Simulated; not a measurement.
# Single-point calculation, with input and output: BaTiO3

System: BaTiO3 (R3m, 5 atoms in the cell).
Method: DFT, HSE06, PAW, plane waves, scalar-relativistic, no spin polarisation (unnamed code).

The structure derives from an entry of the Crystallography Open Database. It belongs to a series of runs on one base structure; here: no spin polarisation. Figures and captions count atoms from 1; the log counts them from 0 in places.

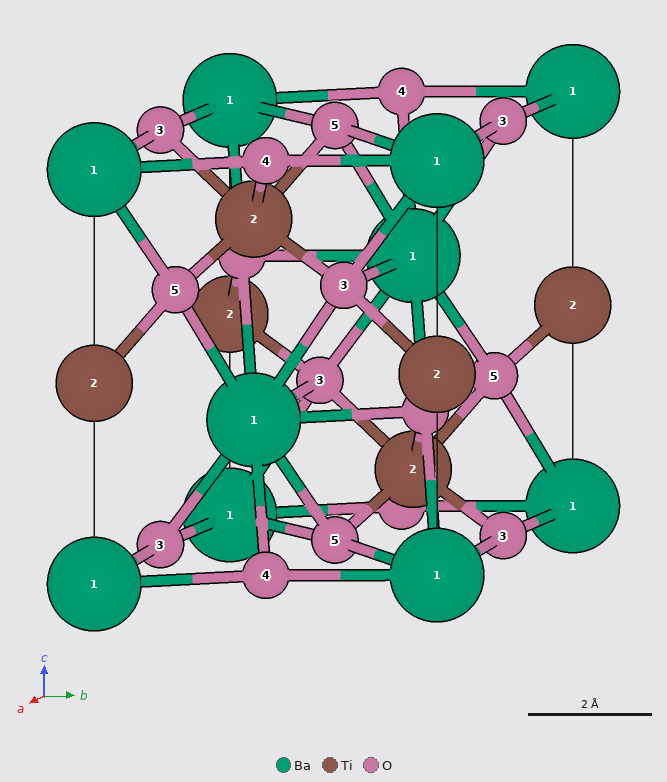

The structure (ball-and-stick view of the cell 3 times as large as that of the calculation, set on its symmetry axes, seen slightly off an axis; atoms are numbered from 1 in the order of the input). An atom can appear more than once, as a periodic image.

## Input file
```yaml
crystal:
  lattice:
    - [2.82736578, 1.6323804, 2.31839281]
    - [-2.82736578, 1.6323804, 2.31839281]
    - [0.0, -3.26476079, 2.31839281]
  atoms:
    - { symbol: Ba, position: [0.0, 0.0, 0.0] }
    - { symbol: Ti, position: [0.4845, 0.4845, 0.4845] }
    - { symbol: O, position: [0.5086, 0.5086, 0.0175] }
    - { symbol: O, position: [0.0175, 0.5086, 0.5086] }
    - { symbol: O, position: [0.5086, 0.0175, 0.5086] }
hamiltonian:
  xc: hse06
  pseudopotentials: { kind: paw }
basis:
  ecutwfc: 420
kpoints:
  mp_grid: { grid: [3, 3, 3] }
scf:
  occupations: { method: fermi_dirac, width: 0.05 }
  lower_state_search: "off"
output:
  forces: true
  stress: true
  write_density: true
  write_potential: true
  elf: true
  volumetric_format: npy
```

Command:
```bash
dft run input.yaml --threads 4 --pin off --max-ram 10240MiB --backend cpu --events-out ev --progress --plain --runs-dir out
```

## Log
```
Warning: output.stress: scf.convergence.dr2_threshold = 1e-7 eV (the SCF's general default) is looser than the 5e-10 eV advised for a printed stress (1e-10 eV for each atom of the cell: 5). What an SCF threshold leaves in a stress goes as its square root, and in the free energy as the threshold itself, and one threshold admits the most on a small cell: of the crystals measured, under no hybrid functional and no lock of the moments, on runs that ended without the residual-converged pass, on stresses that held no estimate of that error, the worst erred by over 100 MPa in a component at 1e-7 eV an atom and by under 5 at 1e-10. Set scf.convergence.dr2_threshold to 5e-10 eV or tighter. The threshold is an SCF's pass mark: one that does not reach it within its budget of iterations ends unconverged, or closes short of it on a stop that the run arms, and scf.convergence.dr2_threshold's page says what that costs each kind of run
Warning: output.stress: scf.exx.energy_threshold = 1e-6 eV is looser than the 5e-8 eV advised for a stress under a hybrid functional (1e-8 eV for each atom of the cell: 5). Every SCF of the exchange loop can meet its threshold on dr2 while the loop round them stops early: no threshold on dr2 bounds what that leaves in the stress. Set scf.exx.energy_threshold to 5e-8 eV or tighter. The threshold is the loop's pass mark: a loop that does not reach it within its budget of cycles ends unconverged, and scf.exx.energy_threshold's page has the law
Engine: dft, x86_64-unknown-linux-gnu
Pseudopotentials: kind: paw
Pseudopotential: Ba, paw, valence charge 10, recommended cutoff 420 eV (normal), Ba.paw
Pseudopotential: Ti, paw, valence charge 12, recommended cutoff 420 eV (normal), Ti.paw
Pseudopotential: O, paw, valence charge 6, recommended cutoff 420 eV (normal), O.paw
Functional definition: HSE06
  parameter a = 0.25
  parameter omega = 0.11/bohr
  exchange = pbe_x - a*pbe_x_sr(omega) + a*exact_x_sr(omega)
  correlation = pbe_c
Crystal: 5 atoms, lattice volume = 64.201 Å³
Basis set: ecut = 420 eV, 1237 PW (Γ), exchange–correlation on 54×54×54 points (8 copies of the dense FFT grid, shifted against one another)
Bands: 25, of which v1, the nominal top of the filled ones, is band 20 counted from 1 (19 counted from 0)
Symmetry: 6 space group operations
Space group: R3m (ITA 160), of the structure as read, at distance tolerance 4.0e-5 Å
k-points: 6 of 27 (time reversal used)
Non-local potential: Ba, projectors of the file, l = 0: 3, l = 1: 2, l = 2: 2, l = 3: 2
Non-local potential: Ti, projectors of the file, l = 0: 3, l = 1: 2, l = 2: 3, l = 3: 1
Non-local potential: O, projectors of the file, l = 0: 2, l = 1: 2, l = 2: 1
PAW form: soft (Blöchl's): semilocal exchange-correlation on the pseudo side does not see the compensation charge
PAW frozen core: Ba, regenerated for the run's functional, and the local potential with it (the file was generated under x = pbe(κ = 0.804, μ = 0.2195149727645171), c = pbe(β = 0.06672455060314922))
PAW frozen core: Ti, regenerated for the run's functional, and the local potential with it (the file was generated under x = pbe(κ = 0.804, μ = 0.2195149727645171), c = pbe(β = 0.06672455060314922))
PAW frozen core: O, regenerated for the run's functional, and the local potential with it (the file was generated under x = pbe(κ = 0.804, μ = 0.2195149727645171), c = pbe(β = 0.06672455060314922))
PAW one-centre angular grid: Ba, 194 points (default); XC on 64 Gauss nodes
PAW one-centre angular grid: Ti, 590 points (default); XC on 64 Gauss nodes
PAW one-centre angular grid: O, 110 points (default); XC on 96 Gauss nodes
Initial density: superposition of atomic densities (neutral atoms: chi_scale 0, normalization atom), corrected by the library's trained network
Initial wavefunctions: pseudopotential atomic-orbital guess
Functional: x = pbe(κ = 0.804, μ = 0.2195149727645171), c = pbe(β = 0.06672455060314922), warm-up for x = pbe(κ = 0.804, μ = 0.2195149727645171) + 0.25 (exact − pbe) at short range (hse, ω = 0.20786987370883472 Å⁻¹), c = pbe(β = 0.06672455060314922); [...]
SCF iter   1: F=—  HF=-10159.557417 eV  |F-HF|=—  |Δ(HF+E_count)|=         —  Δρ=1.46e-3  dr2=9.13e-4  ethr=1.77e-3  ⟨swp⟩=7.3  Hψ=712  notcnv=0
preconditioner: auto → none  [insulator: Δε(μ)=2.717 eV  Ē_g=12.147 eV  σ=0.050 eV  W_gap=1.00  n_scr=18 (ndim 8)  ℏωp=26.2 eV  f_vac=0.000  D(μ)=0.00/eV (n_scr^D=0)]
SCF iter   2: F=-10159.559891 eV  HF=-10159.559990 eV  |F-HF|=9.94e-5  |Δ(HF+E_count)|=   2.57e-3  Δρ=9.14e-4  dr2=3.57e-4  ethr=2.28e-6  ⟨swp⟩=5.8  Hψ=599  notcnv=0  defer=1
SCF 1 stopped early in 2 iterations: F = -10159.559891 eV  dr2 = 3.57e-4
  greatest PAW one-centre occupation: 0.999 electrons in one spin orbital (limit 2), on the Ti atom at site 1 (counted from 0), in its partial waves of l = 0
Initial density: handed on by an earlier stage of this run
Initial wavefunctions: those handed on with the density
Functional: x = pbe(κ = 0.804, μ = 0.2195149727645171) + 0.25 (exact − pbe) at short range (hse, ω = 0.20786987370883472 Å⁻¹), c = pbe(β = 0.06672455060314922); HSE06 as pw.x's `hse` composes it (authors' and Libxc's form: `xc: wpbeh`)
Exchange kernel: α = 0.2500, screened, ω = 0.2079 Å⁻¹, Wigner–Seitz truncation, v(0) = 979.6046 eV·Å³, q-mesh 3×3×3, nearest image of the exchange supercell L = 12.01 Å, pair-density grid 20×20×20, without the augmentation charges, whose exchange is taken in its separable form by FFT convolution over the k-point m [...]
Frozen-core exchange: fock
SCF iter   1: F=—  HF=-10163.640766 eV  |F-HF|=—  |Δ(HF+E_count)|=         —  Δρ=2.81e-2  dr2=7.73e-1  ethr=8.92e-6  ⟨swp⟩=11.7  Hψ=794  notcnv=0
preconditioner: auto → none  [insulator: Δε(μ)=4.927 eV  Ē_g=15.030 eV  σ=0.050 eV  W_gap=1.00  n_scr=18 (ndim 8)  ℏωp=26.2 eV  f_vac=0.000  D(μ)=0.00/eV (n_scr^D=0)]
SCF iter   2: F=—  HF=-10163.604856 eV  |F-HF|=—  |Δ(HF+E_count)|=   3.59e-2  Δρ=3.37e-2  dr2=8.10e-1  ethr=8.92e-6  ⟨swp⟩=7.2  Hψ=725  notcnv=0  defer=3
SCF iter   3: F=—  HF=-10163.449866 eV  |F-HF|=—  |Δ(HF+E_count)|=   1.55e-1  Δρ=4.31e-3  dr2=1.63e-2  ethr=8.92e-6  ⟨swp⟩=5.5  Hψ=624  notcnv=0
SCF iter   4: F=—  HF=-10163.473353 eV  |F-HF|=—  |Δ(HF+E_count)|=   2.35e-2  Δρ=2.48e-3  dr2=5.57e-3  ethr=8.92e-6  ⟨swp⟩=3.8  Hψ=462  notcnv=0
iter 5 solved again at ethr=3.49e-7 eV; its pass at ethr=8.92e-6 eV (dr2=1.40e-4 eV) is discarded
SCF iter   5: F=—  HF=-10163.472166 eV  |F-HF|=—  |Δ(HF+E_count)|=   1.19e-3  Δρ=7.88e-4  dr2=1.70e-4  ethr=3.49e-7  ⟨swp⟩=3.7  Hψ=650  notcnv=0
SCF iter   6: F=—  HF=-10163.472563 eV  |F-HF|=—  |Δ(HF+E_count)|=   3.98e-4  Δρ=4.59e-4  dr2=1.13e-4  ethr=3.34e-7  ⟨swp⟩=3.8  Hψ=385  notcnv=0
SCF iter   7: F=-10163.472564 eV  HF=-10163.472535 eV  |F-HF|=2.91e-5  |Δ(HF+E_count)|=   2.82e-5  Δρ=5.62e-5  dr2=2.51e-6  ethr=2.78e-7  ⟨swp⟩=2.8  Hψ=281  notcnv=0
SCF 2 stopped early in 7 iterations: F = -10163.472564 eV  dr2 = 2.51e-6
  Residual-converged pass: ⟨swp⟩=4.2  Hψ=506  notcnv=0  max |occ|·‖R‖ = 5.4e-6 eV (tolerance 6.7e-6 eV)  dr2=2.29e-6  dr2_onsite=1.10e-7  max |Δocc| = 0.0e0
hybrid outer 1: dexx = +2.897e-2 eV, tail = 1.03e-4 eV
Exchange kernel: α = 0.2500, screened, ω = 0.2079 Å⁻¹, Wigner–Seitz truncation, v(0) = 979.6046 eV·Å³, q-mesh 3×3×3, nearest image of the exchange supercell L = 12.01 Å, pair-density grid 20×20×20, without the augmentation charges, whose exchange is taken in its separable form by FFT convolution over the k-point m [...]
Frozen-core exchange: fock
SCF iter   1: F=—  HF=-10163.471621 eV  |F-HF|=—  |Δ(HF+E_count)|=         —  Δρ=1.04e-4  dr2=3.48e-6  ethr=1.29e-6  ⟨swp⟩=4.5  Hψ=352  notcnv=0
preconditioner: auto → none  [insulator: Δε(μ)=4.190 eV  Ē_g=14.293 eV  σ=0.050 eV  W_gap=1.00  n_scr=18 (ndim 8)  ℏωp=26.2 eV  f_vac=0.000  D(μ)=0.00/eV (n_scr^D=0)]
SCF iter   2: F=—  HF=-10163.471622 eV  |F-HF|=—  |Δ(HF+E_count)|=   1.19e-6  Δρ=4.28e-5  dr2=1.12e-6  ethr=6.17e-9  ⟨swp⟩=4.2  Hψ=473  notcnv=0
SCF iter   3: F=—  HF=-10163.471625 eV  |F-HF|=—  |Δ(HF+E_count)|=   2.79e-6  Δρ=2.49e-5  dr2=2.24e-7  ethr=1.87e-9  ⟨swp⟩=4.3  Hψ=384  notcnv=0
SCF iter   4: F=—  HF=-10163.471625 eV  |F-HF|=—  |Δ(HF+E_count)|=   7.19e-8  Δρ=7.16e-6  dr2=3.14e-8  ethr=5.03e-10  ⟨swp⟩=4.0  Hψ=348  notcnv=0  defer=2
SCF iter   5: F=—  HF=-10163.471625 eV  |F-HF|=—  |Δ(HF+E_count)|=   4.03e-8  Δρ=2.33e-6  dr2=2.23e-9  ethr=6.27e-11  ⟨swp⟩=4.7  Hψ=421  notcnv=0  defer=4
SCF iter   6: F=-10163.471625 eV  HF=-10163.471625 eV  |F-HF|=7.77e-10  |Δ(HF+E_count)|=  3.31e-10  Δρ=1.04e-6  dr2=1.23e-9  ethr=4.03e-12  ⟨swp⟩=4.0  Hψ=427  notcnv=0
SCF 3 converged in 6 iterations: F = -10163.471625 eV  dr2 = 1.23e-9
  Residual-converged pass: ⟨swp⟩=3.0  Hψ=349  notcnv=0  max |occ|·‖R‖ = 6.7e-7 eV (tolerance 7.0e-7 eV)  dr2=1.23e-9  dr2_onsite=6.79e-11  max |Δocc| = 0.0e0
hybrid outer 2: dexx = +2.628e-6 eV, tail = 6.64e-8 eV, Δε = 4.54e-3 eV (about 1.27e-4 eV left of the loop's levels), ΔF = 2.80e-2 eV/Å (tail 3.83e-3)
Exchange kernel: α = 0.2500, screened, ω = 0.2079 Å⁻¹, Wigner–Seitz truncation, v(0) = 979.6046 eV·Å³, q-mesh 3×3×3, nearest image of the exchange supercell L = 12.01 Å, pair-density grid 20×20×20, without the augmentation charges, whose exchange is taken in its separable form by FFT convolution over the k-point m [...]
Frozen-core exchange: fock
SCF iter   1: F=—  HF=-10163.471624 eV  |F-HF|=—  |Δ(HF+E_count)|=         —  Δρ=3.07e-6  dr2=2.30e-9  ethr=8.30e-10  ⟨swp⟩=7.8  Hψ=384  notcnv=0
preconditioner: auto → none  [insulator: Δε(μ)=4.190 eV  Ē_g=14.292 eV  σ=0.050 eV  W_gap=1.00  n_scr=18 (ndim 8)  ℏωp=26.2 eV  f_vac=0.000  D(μ)=0.00/eV (n_scr^D=0)]
SCF iter   2: F=-10163.471624 eV  HF=-10163.471624 eV  |F-HF|=7.49e-10  |Δ(HF+E_count)|=   2.30e-9  Δρ=1.79e-6  dr2=8.98e-10  ethr=4.70e-12  ⟨swp⟩=4.3  Hψ=431  notcnv=0  defer=1
SCF 4 converged in 2 iterations: F = -10163.471624 eV  dr2 = 8.98e-10
  Residual-converged pass: ⟨swp⟩=3.2  Hψ=353  notcnv=0  max |occ|·‖R‖ = 5.6e-7 eV (tolerance 6.0e-7 eV)  dr2=9.10e-10  dr2_onsite=2.18e-10  max |Δocc| = 0.0e0
```

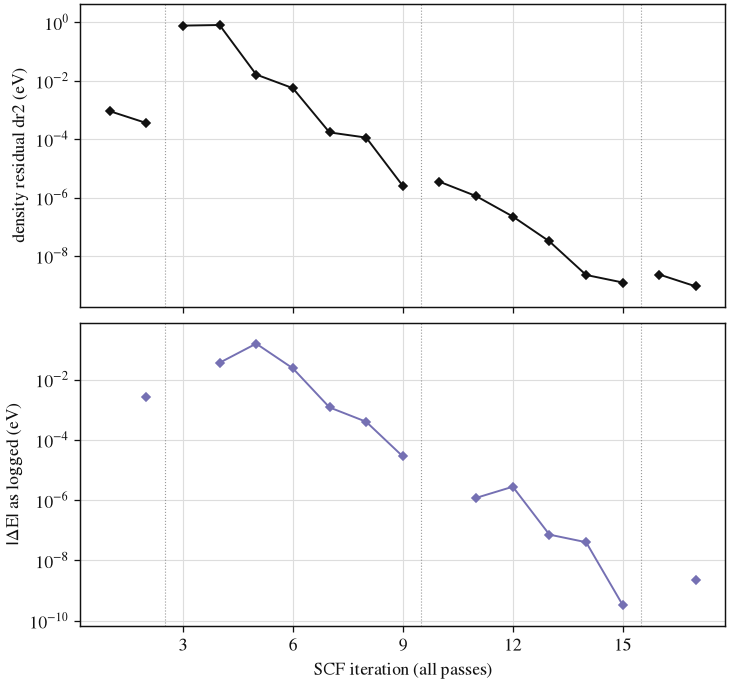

Convergence of the self-consistent field: density residual dr2 and size of the energy change against the SCF iteration. The run starts with a semilocal functional; after that each stretch between dotted lines is one SCF of the hybrid functional between two exact rebuilds of the exchange operator by the outer loop. Early passes are stopped at a loose threshold. The passes take 2, 7, 6 and 2 iterations.

```
hybrid outer 3: dexx = +2.454e-9 eV, tail = 2.28e-9 eV, Δε = 1.49e-4 eV (about 3.02e-5 eV left of the loop's levels), ΔF = 1.48e-3 eV/Å (tail 2.43e-4)
hybrid SCF converged: 3 outer / 15 inner (+2 warm-up), last move |dexx| = 2.45e-9 eV, tail = 2.28e-9 eV
Stability not checked: this state was not tested for a lower state beside it, because the functional holds exact exchange (a hybrid, or Hartree-Fock), whose exchange loop this test does not read (fock_operator; see scf.lower_state_search)
Free energy (F): -10163.471624 eV
Frozen-core exchange: fock
Harris-Foulkes:  -10163.471624 eV  (|F-HF|=7.49e-10)
Internal energy: -10163.471624 eV  (E = F + TS)
E sigma→0 (E₀):  -10163.471624 eV
Fermi energy:    11.033997 eV
--- Per-component energies (eV) ---
  E_band       = -222.709748
  E_kinetic    = 973.997575
  E_local      = -2107.529910  (includes V_loc(G=0)·N_el)
  E_nonlocal   = 196.866584
  E_hartree    = 822.918886
  E_xc         = -395.561980
  E_vxc        = -436.698318  (∫ρ·V_xc dr)
  E_exx        = -117.167792  (= α·E_x^exact, valence–valence)
  E_paw        = -6727.387622  (= ΣΔE_a)
  E_vpaw       = -260.854181  (= ΣTr[D̂ρ^β])
  E_aug_tail   = 0.007286  (compensation charges beyond the density's cutoff)
  E_ewald      = -2809.214507
  E_core_change = -0.400145  (= ΣΔE_core)
  E_smearing   = -0.000000  (= −TS)
  E_closure    = 0.000000  (closes the sum)
  Σ components = -10163.471624   (vs F -10163.471624, Δ=0.00e0)
--- Forces (eV/Å), atoms counted from 1 ---
  atom   1  Ba    -0.00000000    -0.00000000    -0.15634998
  atom   2  Ti     0.00000000    -0.00000000    -0.42280299
  atom   3  O      0.00000000    -0.10959612     0.19305568
  atom   4  O      0.09491302     0.05479806     0.19305568
  atom   5  O     -0.09491302     0.05479806     0.19305568
  max |Σ_I F_I| component: 1.41e-5 eV/Å
--- Stress (GPa, compression-positive) ---
       -0.240155      -0.000000       0.000000
       -0.000000      -0.240155       0.000000
        0.000000       0.000000       0.001835
  P = ⅓ Tr σ = -0.1595 GPa (-1.595 kbar)
--- Band table (eV; the first three rows and the last of 6) ---
  k-point 0: bands = ["-51.3354", "-25.9603", "-25.9603", "-25.9495", "-16.7661", "-9.1849", "-8.4995", "-8.4995", "-0.9399", "-0.9399", "-0.9363", "6.7895", "6.7895", "6.7932", "7.7953", "7.7953", "8.0402", "8.7322", "8.8403", "8.8403", "13.0821", "13.0821"]
  k-point 1: bands = ["-51.3348", "-25.9968", "-25.9577", "-25.9501", "-16.6587", "-9.3326", "-8.4740", "-8.2963", "-0.7889", "-0.7832", "-0.5947", "5.3911", "6.4570", "6.4725", "7.1659", "7.1933", "7.5935", "7.6824", "8.3917", "8.4541", "13.2160", "14.2266"]
  k-point 2: bands = ["-51.3343", "-25.9964", "-25.9903", "-25.9511", "-16.5818", "-9.0562", "-8.4325", "-8.3652", "-0.9773", "-0.7459", "-0.6072", "5.1046", "5.5978", "5.6232", "6.4663", "6.6789", "7.5438", "7.9846", "8.2541", "8.8745", "14.2561", "14.3807"]
  k-point 5: bands = ["-51.3337", "-25.9940", "-25.9936", "-25.9828", "-16.5178", "-8.6841", "-8.3464", "-8.3404", "-1.3805", "-1.3800", "-0.8941", "4.9459", "5.5843", "5.6120", "6.1645", "6.6926", "6.7543", "8.6630", "8.7040", "8.8657", "14.7220", "14.9305"]
  guard bands above this table: 3 of the run's 25 bands. The solve was not asked for them (output.publish_guard_bands: true or output.eigenvalues: true publishes all)
```

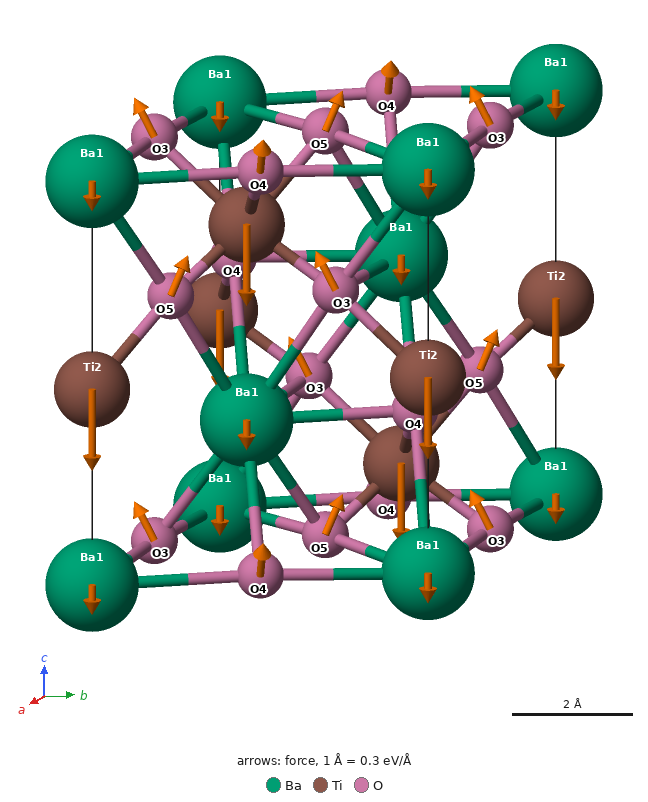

Forces on the atoms as orange arrows (ball-and-stick view of the cell 3 times as large as that of the calculation, set on its symmetry axes, seen slightly off an axis; atoms are numbered from 1 in the order of the input). The largest act on Ti2 (0.42 eV/Å); all 3 O atoms (0.22 eV/Å); Ba1 (0.16 eV/Å). The geometry is not a stationary point of this energy.

## Summary

```tsv
quantity	value
outcome	converged
space group (tolerance 0.01 Å)	R3m (160)
electrons treated	40
free energy	−10163.4716 eV
Fermi energy	11.034 eV
gap on the k-point mesh	4.19 eV
pressure	−0.16 GPa
largest force (length of the vector)	0.423 eV/Å
hardware	4 threads of Intel Xeon @ 2.90GHz (Ice Lake), 32 GiB of memory available, shared host
wall time	15 s (CPU time 40 s)
peak memory	0.81 GiB
```

Warnings of the run: the exchange loop's threshold is looser than advised for the stress; the SCF threshold is looser than advised for the printed stress.
